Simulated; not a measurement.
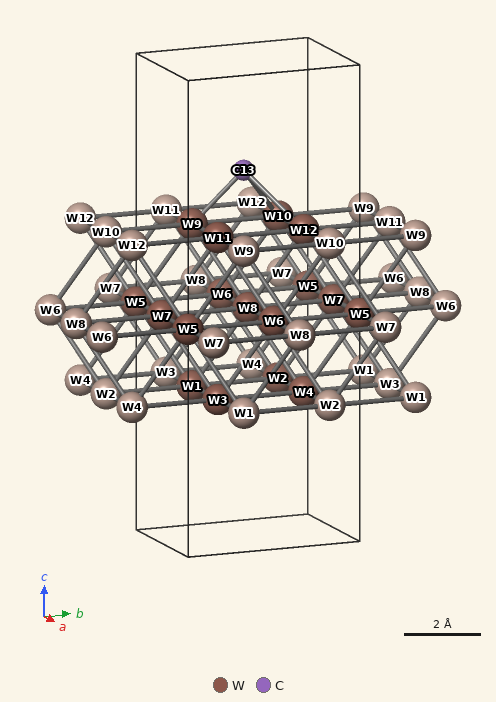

*The structure as given in the input (ball-and-stick view of the cell of the calculation, with the vacuum cut short, seen slightly off an axis; neighbours outside the cell are drawn fainter; atoms are numbered from 1 in the order of the input). An atom can appear more than once, as a periodic image.*

**Run report: W$_{12}$C, geometry relaxation (part 1 of 2)**

The run: geometry relaxation of W$_{12}$C (slab, 13 atoms in the cell). Method and program: DFT PBE, scalar-relativistic, plane waves, PAW, PAW set soft_1, no spin polarisation.

The structure derives from an entry of the Crystallography Open Database. The input holds or restrains some coordinates. Forces given for the steps count only the free coordinates. Figures and captions count atoms from 1; the log counts them from 0 in places.

### Log
```
Engine: dft, aarch64-unknown-linux-gnu
Pseudopotentials: kind: paw
Pseudopotential: W, paw, valence charge 14, recommended cutoff 420 eV (normal), [file]
Pseudopotential: C, paw, valence charge 4, recommended cutoff 420 eV (normal), [file]
Functional definition: PBE
  parameter kappa = 0.804
  parameter beta = 0.06672455060314922
  exchange = pbe_x(kappa = kappa, mu = beta*pi^2/3)
  correlation = pbe_c(beta = beta)
Crystal: 13 atoms, lattice volume = 569.253 Å³
Basis set: ecut = 420 eV, 11115 PW (Γ), exchange–correlation on 80×80×270 points (8 copies of the dense FFT grid, shifted against one another)
Bands: 104, of which v1, the nominal top of the filled ones, is band 86 counted from 1 (85 counted from 0)
Symmetry: 1 space group operations
Space group: P1 (ITA 1), of the structure as read, at distance tolerance 8.3e-5 Å
k-points: 13 of 25 (time reversal used)
Non-local potential: W, projectors of the file, l = 0: 3, l = 1: 2, l = 2: 2, l = 3: 1
Non-local potential: C, projectors of the file, l = 0: 2, l = 1: 2, l = 2: 1
PAW form: soft (Blöchl's): semilocal exchange-correlation on the pseudo side does not see the compensation charge
PAW one-centre angular grid: W, 590 points (default); XC on 64 Gauss nodes
PAW one-centre angular grid: C, 110 points (default); XC on 64 Gauss nodes
Initial density: superposition of atomic densities (neutral atoms: chi_scale 0, normalization atom)
Initial wavefunctions: pseudopotential atomic-orbital guess
Functional: x = pbe(κ = 0.804, μ = 0.2195149727645171), c = pbe(β = 0.06672455060314922)
SCF iter   1: F=—  HF=-124875.282040 eV  |F-HF|=—  |Δ(HF+E_count)|=         —  Δρ=4.63e-2  dr2=3.44e1  ethr=3.10e-3  p=0.000 e·Å  D=2.06e-7 V/Å  ΔV_dip=-0.00 eV  dr2_dipole=3.32e0  V_vac-E_F(+/−)=7.06/7.06 eV  ⟨swp⟩=9.2  Hψ=6776  notcnv=0
efield: sawtooth ramp at fractional position 0.8279 (placed from the atoms, in the widest stretch of the axis that holds none; the zero of the levels goes with the place), width 0.0400; the density the first Hamiltonian is built on has a dipole p = 0.000 e·Å; the dipole correction subtracts the counter field D = 2.06e-7 V/Å, which shifts the + side's vacuum level by -0.00 eV against the − side's; the planar-averaged density in the ramp window peaks in size at 3.2e-7 e/Å³
preconditioner: auto → LDOS  [metal: Δε(μ)=0.023 eV  Ē_g=5.055 eV  σ=0.100 eV  W_gap=0.13  n_scr=94 (ndim 8)  ℏωp=13.6 eV  f_vac=0.551  D(μ)=12.90/eV (n_scr^D=80)  β→1.0]
SCF iter   2: F=—  HF=-124870.567440 eV  |F-HF|=—  |Δ(HF+E_count)|=    4.71e0  Δρ=2.85e-2  dr2=7.74e0  ethr=3.10e-3  p=-0.042 e·Å  D=-1.33e-2 V/Å  ΔV_dip=0.26 eV  dr2_dipole=9.26e-2  V_vac-E_F(+/−)=5.58/5.31 eV  ⟨swp⟩=4.0  Hψ=3415  notcnv=0  defer=125
SCF iter   3: F=—  HF=-124869.357014 eV  |F-HF|=—  |Δ(HF+E_count)|=    1.21e0  Δρ=6.64e-3  dr2=5.47e-1  ethr=3.10e-3  p=-0.093 e·Å  D=-2.94e-2 V/Å  ΔV_dip=0.58 eV  dr2_dipole=1.46e-2  V_vac-E_F(+/−)=5.90/5.32 eV  ⟨swp⟩=3.5  Hψ=2919  notcnv=0  defer=124
SCF iter   4: F=—  HF=-124869.272917 eV  |F-HF|=—  |Δ(HF+E_count)|=   8.41e-2  Δρ=2.09e-3  dr2=5.83e-2  ethr=3.18e-4  p=-0.112 e·Å  D=-3.56e-2 V/Å  ΔV_dip=0.71 eV  dr2_dipole=7.97e-5  V_vac-E_F(+/−)=5.79/5.08 eV  ⟨swp⟩=2.4  Hψ=2200  notcnv=0  defer=125
SCF iter   5: F=—  HF=-124869.269866 eV  |F-HF|=—  |Δ(HF+E_count)|=   3.05e-3  Δρ=7.83e-4  dr2=5.44e-3  ethr=3.39e-5  p=-0.124 e·Å  D=-3.95e-2 V/Å  ΔV_dip=0.78 eV  dr2_dipole=2.10e-6  V_vac-E_F(+/−)=5.75/4.97 eV  ⟨swp⟩=2.5  Hψ=2268  notcnv=0  defer=125
SCF iter   6: F=—  HF=-124869.270791 eV  |F-HF|=—  |Δ(HF+E_count)|=   9.26e-4  Δρ=2.79e-4  dr2=1.05e-3  ethr=3.16e-6  p=-0.131 e·Å  D=-4.16e-2 V/Å  ΔV_dip=0.83 eV  dr2_dipole=4.66e-5  V_vac-E_F(+/−)=5.74/4.92 eV  ⟨swp⟩=3.1  Hψ=2351  notcnv=0  defer=125
SCF iter   7: F=—  HF=-124869.270929 eV  |F-HF|=—  |Δ(HF+E_count)|=   1.37e-4  Δρ=8.16e-5  dr2=7.48e-5  ethr=6.12e-7  p=-0.133 e·Å  D=-4.24e-2 V/Å  ΔV_dip=0.84 eV  dr2_dipole=8.18e-8  V_vac-E_F(+/−)=5.74/4.89 eV  ⟨swp⟩=2.0  Hψ=1692  notcnv=0  defer=125
SCF iter   8: F=-124869.270951 eV  HF=-124869.270951 eV  |F-HF|=3.32e-9  |Δ(HF+E_count)|=   2.24e-5  Δρ=3.14e-5  dr2=9.56e-6  ethr=9.08e-9  p=-0.135 e·Å  D=-4.28e-2 V/Å  ΔV_dip=0.85 eV  dr2_dipole=2.84e-9  V_vac-E_F(+/−)=5.73/4.88 eV  ⟨swp⟩=17.1  Hψ=7848  notcnv=0
SCF 1 converged in 8 iterations: F = -124869.270951 eV  dr2 = 9.56e-6
  greatest PAW one-centre occupation: 0.999 electrons in one spin orbital (limit 2), on the W atom at site 8 (counted from 0), in its partial waves of l = 0
relax step   1: F+E_penalty+E_count = -124869.27095088 eV  Δ(F+E_penalty+E_count) = +0.000e0 eV  max|allowed force component| = 3.041e0 eV/Å  Δτ_max = 0.0000 Å  (8 SCF iters, dr2 threshold 1.56e-5 eV, accepted)
Initial density: handed on by an earlier stage of this run
Initial wavefunctions: those handed on with the density
iter 1 solved again at ethr=1.82e-4 eV; its pass at ethr=3.10e-3 eV (dr2=3.14e-1 eV) is discarded
SCF iter   1: F=—  HF=-124869.679051 eV  |F-HF|=—  |Δ(HF+E_count)|=         —  Δρ=5.83e-3  dr2=3.27e-1  ethr=1.82e-4  p=-0.135 e·Å  D=-4.28e-2 V/Å  ΔV_dip=0.85 eV  dr2_dipole=8.73e-3  V_vac-E_F(+/−)=5.74/4.89 eV  ⟨swp⟩=2.0  Hψ=4469  notcnv=0  defer=124
efield: sawtooth ramp at fractional position 0.8279 (handed on by an earlier solve), width 0.0400; the density the first Hamiltonian is built on has a dipole p = -0.135 e·Å; the dipole correction subtracts the counter field D = -4.28e-2 V/Å, which shifts the + side's vacuum level by +0.85 eV against the − side's; the planar-averaged density in the ramp window peaks in size at 1.8e-6 e/Å³
preconditioner: auto → LDOS  [metal: Δε(μ)=0.047 eV  Ē_g=4.713 eV  σ=0.100 eV  W_gap=0.25  n_scr=94 (ndim 8)  ℏωp=13.6 eV  f_vac=0.562  D(μ)=10.00/eV (n_scr^D=60)  β→1.0]
SCF iter   2: F=—  HF=-124869.654959 eV  |F-HF|=—  |Δ(HF+E_count)|=   2.41e-2  Δρ=4.55e-3  dr2=2.49e-1  ethr=1.82e-4  p=-0.086 e·Å  D=-2.74e-2 V/Å  ΔV_dip=0.54 eV  dr2_dipole=6.02e-3  V_vac-E_F(+/−)=5.43/4.89 eV  ⟨swp⟩=3.0  Hψ=2385  notcnv=0  defer=124
SCF iter   3: F=—  HF=-124869.605844 eV  |F-HF|=—  |Δ(HF+E_count)|=   4.91e-2  Δρ=4.99e-4  dr2=3.24e-3  ethr=1.45e-4  p=-0.098 e·Å  D=-3.13e-2 V/Å  ΔV_dip=0.62 eV  dr2_dipole=3.40e-4  V_vac-E_F(+/−)=5.51/4.89 eV  ⟨swp⟩=2.2  Hψ=1822  notcnv=0  defer=124
SCF iter   4: F=—  HF=-124869.605876 eV  |F-HF|=—  |Δ(HF+E_count)|=   3.14e-5  Δρ=1.65e-4  dr2=3.50e-4  ethr=1.89e-6  p=-0.097 e·Å  D=-3.10e-2 V/Å  ΔV_dip=0.62 eV  dr2_dipole=6.75e-6  V_vac-E_F(+/−)=5.51/4.89 eV  ⟨swp⟩=3.0  Hψ=2374  notcnv=0  defer=125
SCF iter   5: F=-124869.605865 eV  HF=-124869.605873 eV  |F-HF|=8.06e-6  |Δ(HF+E_count)|=   2.22e-6  Δρ=3.90e-5  dr2=1.79e-5  ethr=5.81e-8  p=-0.097 e·Å  D=-3.07e-2 V/Å  ΔV_dip=0.61 eV  dr2_dipole=1.51e-6  V_vac-E_F(+/−)=5.50/4.89 eV  ⟨swp⟩=13.8  Hψ=7159  notcnv=0
SCF 2 converged in 5 iterations: F = -124869.605865 eV  dr2 = 1.79e-5
relax step   2: F+E_penalty+E_count = -124869.60586524 eV  Δ(F+E_penalty+E_count) = -3.349e-1 eV  max|allowed force component| = 1.655e-1 eV/Å  Δτ_max = 0.1950 Å  (5 SCF iters, dr2 threshold 1.00e-4 eV, accepted)
SCF iter   1: F=—  HF=-124869.606551 eV  |F-HF|=—  |Δ(HF+E_count)|=         —  Δρ=2.98e-4  dr2=8.08e-4  ethr=4.46e-6  p=-0.097 e·Å  D=-3.07e-2 V/Å  ΔV_dip=0.61 eV  dr2_dipole=1.39e-5  V_vac-E_F(+/−)=5.50/4.89 eV  ⟨swp⟩=2.0  Hψ=2160  notcnv=0
efield: sawtooth ramp at fractional position 0.8279 (handed on by an earlier solve), width 0.0400; the density the first Hamiltonian is built on has a dipole p = -0.097 e·Å; the dipole correction subtracts the counter field D = -3.07e-2 V/Å, which shifts the + side's vacuum level by +0.61 eV against the − side's; the planar-averaged density in the ramp window peaks in size at 1.9e-6 e/Å³
preconditioner: auto → LDOS  [metal: Δε(μ)=0.054 eV  Ē_g=4.695 eV  σ=0.100 eV  W_gap=0.29  n_scr=94 (ndim 8)  ℏωp=13.6 eV  f_vac=0.562  D(μ)=10.03/eV (n_scr^D=60)  β→1.0]
SCF iter   2: F=—  HF=-124869.606724 eV  |F-HF|=—  |Δ(HF+E_count)|=   1.73e-4  Δρ=2.19e-4  dr2=5.14e-4  ethr=4.70e-7  p=-0.094 e·Å  D=-2.98e-2 V/Å  ΔV_dip=0.59 eV  dr2_dipole=2.04e-6  V_vac-E_F(+/−)=5.48/4.89 eV  ⟨swp⟩=3.0  Hψ=2589  notcnv=0
SCF iter   3: F=—  HF=-124869.606614 eV  |F-HF|=—  |Δ(HF+E_count)|=   1.09e-4  Δρ=3.26e-5  dr2=1.60e-5  ethr=2.99e-7  p=-0.094 e·Å  D=-3.00e-2 V/Å  ΔV_dip=0.60 eV  dr2_dipole=1.58e-6  V_vac-E_F(+/−)=5.49/4.89 eV  ⟨swp⟩=2.6  Hψ=1851  notcnv=0
SCF iter   4: F=-124869.606612 eV  HF=-124869.606613 eV  |F-HF|=5.95e-7  |Δ(HF+E_count)|=   1.30e-6  Δρ=1.05e-5  dr2=1.65e-6  ethr=9.95e-10  p=-0.094 e·Å  D=-3.00e-2 V/Å  ΔV_dip=0.60 eV  dr2_dipole=4.81e-8  V_vac-E_F(+/−)=5.49/4.89 eV  ⟨swp⟩=9.4  Hψ=7325  notcnv=0
SCF 3 converged in 4 iterations: F = -124869.606612 eV  dr2 = 1.65e-6
relax step   3: F+E_penalty+E_count = -124869.60661241 eV  Δ(F+E_penalty+E_count) = -7.472e-4 eV  max|allowed force component| = 9.069e-3 eV/Å  Δτ_max = 0.0094 Å  (4 SCF iters, dr2 threshold 1.71e-6 eV, accepted)
iter 1 solved again at ethr=9.56e-10 eV; its pass at ethr=3.10e-3 eV (dr2=1.64e-6 eV) is discarded
SCF iter   1: F=—  HF=-124869.606609 eV  |F-HF|=—  |Δ(HF+E_count)|=         —  Δρ=1.05e-5  dr2=1.65e-6  ethr=9.56e-10  p=-0.094 e·Å  D=-3.00e-2 V/Å  ΔV_dip=0.60 eV  dr2_dipole=4.79e-8  V_vac-E_F(+/−)=5.49/4.89 eV  ⟨swp⟩=1.0  Hψ=3224  notcnv=0
efield: sawtooth ramp at fractional position 0.8279 (handed on by an earlier solve), width 0.0400; the density the first Hamiltonian is built on has a dipole p = -0.094 e·Å; the dipole correction subtracts the counter field D = -3.00e-2 V/Å, which shifts the + side's vacuum level by +0.60 eV against the − side's; the planar-averaged density in the ramp window peaks in size at 2.0e-6 e/Å³
preconditioner: auto → LDOS  [metal: Δε(μ)=0.055 eV  Ē_g=4.694 eV  σ=0.100 eV  W_gap=0.29  n_scr=94 (ndim 8)  ℏωp=13.6 eV  f_vac=0.562  D(μ)=10.02/eV (n_scr^D=60)  β→1.0]
SCF iter   2: F=—  HF=-124869.606614 eV  |F-HF|=—  |Δ(HF+E_count)|=   4.97e-6  Δρ=9.07e-6  dr2=1.48e-6  ethr=9.56e-10  p=-0.094 e·Å  D=-2.99e-2 V/Å  ΔV_dip=0.59 eV  dr2_dipole=3.42e-8  V_vac-E_F(+/−)=5.49/4.89 eV  ⟨swp⟩=2.0  Hψ=2152  notcnv=0
SCF iter   3: F=-124869.606613 eV  HF=-124869.606613 eV  |F-HF|=2.22e-8  |Δ(HF+E_count)|=   1.70e-7  Δρ=2.28e-6  dr2=7.29e-8  ethr=5.81e-11  p=-0.094 e·Å  D=-2.99e-2 V/Å  ΔV_dip=0.59 eV  dr2_dipole=2.07e-9  V_vac-E_F(+/−)=5.49/4.89 eV  ⟨swp⟩=4.5  Hψ=6174  notcnv=0
SCF 4 converged in 3 iterations: F = -124869.606613 eV  dr2 = 7.29e-8
relax step   4: F+E_penalty+E_count = -124869.60661350 eV  Δ(F+E_penalty+E_count) = -1.088e-6 eV  max|allowed force component| = 9.406e-3 eV/Å  Δτ_max = 0.0000 Å  (3 SCF iters, accepted)
```

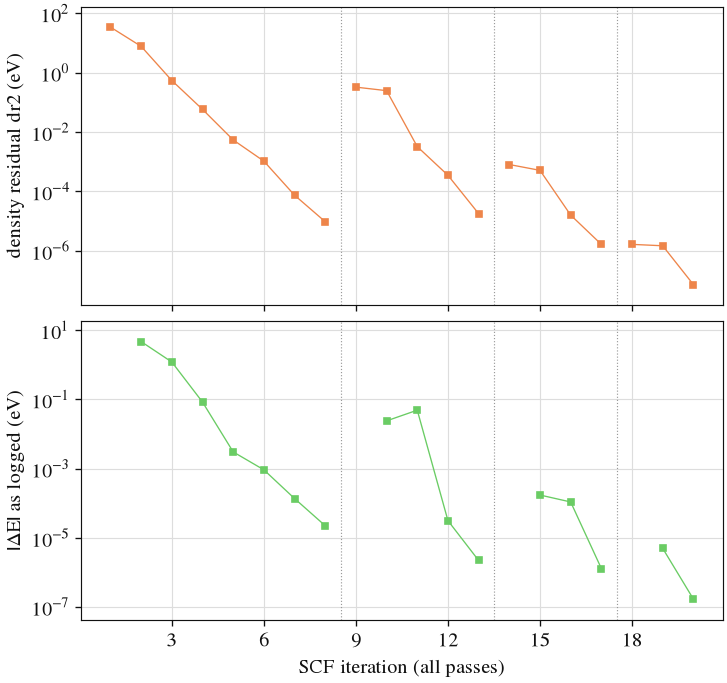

*Convergence of the self-consistent field: density residual dr2 and size of the energy change against the SCF iteration. The dotted lines part the SCF passes of the relaxation: geometry steps, rejected trials and re-solves on a re-selected basis.*

The passes take 8, 5, 4 and 3 iterations.

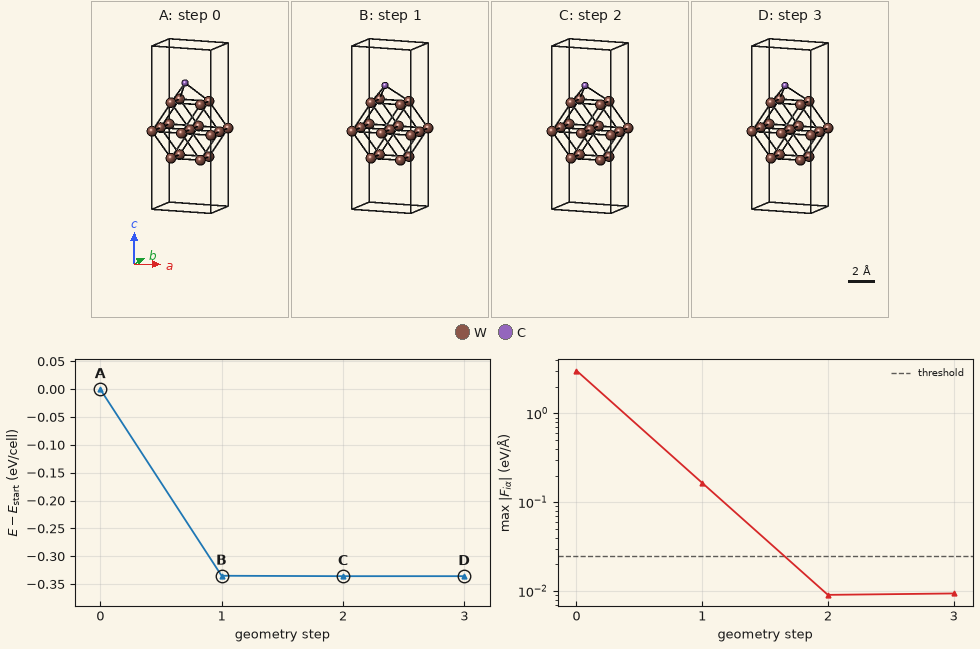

*Frames of the restrained relaxation (ball-and-stick view of the cell of the calculation, with the vacuum cut short, seen slightly off an axis) above the curves, on which the letters mark them (the first geometry is step 0 here and step 1 in the log).*

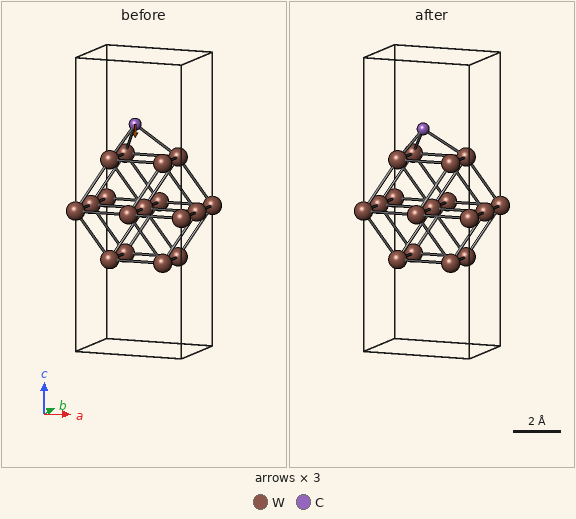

*Before (left) and after (right) the restrained relaxation, at one scale (ball-and-stick view of the cell of the calculation, with the vacuum cut short, seen slightly off an axis). The orange arrows give the displacements, magnified 3 times.*

The atom that moves furthest is C13 (0.20 Å). W stays in place. The cell doesn't change. Among the contacts that change: W9–C13 2.008 → 1.865 Å, W10–C13 2.392 → 2.273 Å. Among the angles that change: W9–C13–W12 92.3° → 100.1°, W9–C13–W10 77.1° → 82.9°, W10–C13–W12 70.4° → 74.7°. Over 3 geometry steps the energy falls by 0.336 eV per cell of the calculation. Largest force component: 3 eV/Å at the start, 0.0094 eV/Å at the end. (Atoms are counted from 1 in the order of the input.)

```
SCF converged after 3 iterations
Free energy (F): -124869.606613 eV
Harris-Foulkes:  -124869.606613 eV  (|F-HF|=2.22e-8)
Internal energy: -124869.556494 eV  (E = F + TS)
E sigma→0 (E₀):  -124869.581554 eV
Entropy (-TS):   -0.050120 eV (-3.855 meV/atom)
Fermi energy:    4.266949 eV
Dipole field:    D = -0.029985 V/Å  (p = -0.094330 e·Å, saw-weighted, corrected)
Work function:   Φ+ = 5.4861 eV   Φ− = 4.8907 eV
Levels:          The Fermi level and band energies are counted from a zero that moves with the ramp; work functions are not
--- Per-component energies (eV) ---
  E_band       = -4025.112176
  E_kinetic    = 5122.571677
  E_local      = -146292.115576  (includes V_loc(G=0)·N_el)
  E_nonlocal   = -276.181458
  E_hartree    = 71096.525016
  E_xc         = -3243.630887
  E_vxc        = -2812.729159  (∫ρ·V_xc dr)
  E_paw        = -103033.098368  (= ΣΔE_a)
  E_vpaw       = -1956.342855  (= ΣTr[D̂ρ^β])
  E_aug_tail   = 0.001795  (compensation charges beyond the density's cutoff)
  E_efield     = 0.001414  (sawtooth field / dipole correction)
  E_vefield    = -3.350229  (∫n·V_field dr)
  E_ewald      = 51756.369893
  E_smearing   = -0.050120  (= −TS)
  E_closure    = -0.000000  (closes the sum)
  Σ components = -124869.606613   (vs F -124869.606613, Δ=0.00e0)
```

Run time: a run of the PBE relaxation behind this (13 atoms in its input) took 2.2 min on 4 threads of AMD EPYC 7R43 (Zen 3), with a peak memory of 1.8 GiB. The command was `dft run input.yaml --threads 4 --pin off --max-ram 12288MiB --backend cpu --events-out ev --progress --plain --runs-dir out`. The host was shared, and the program was a development build.
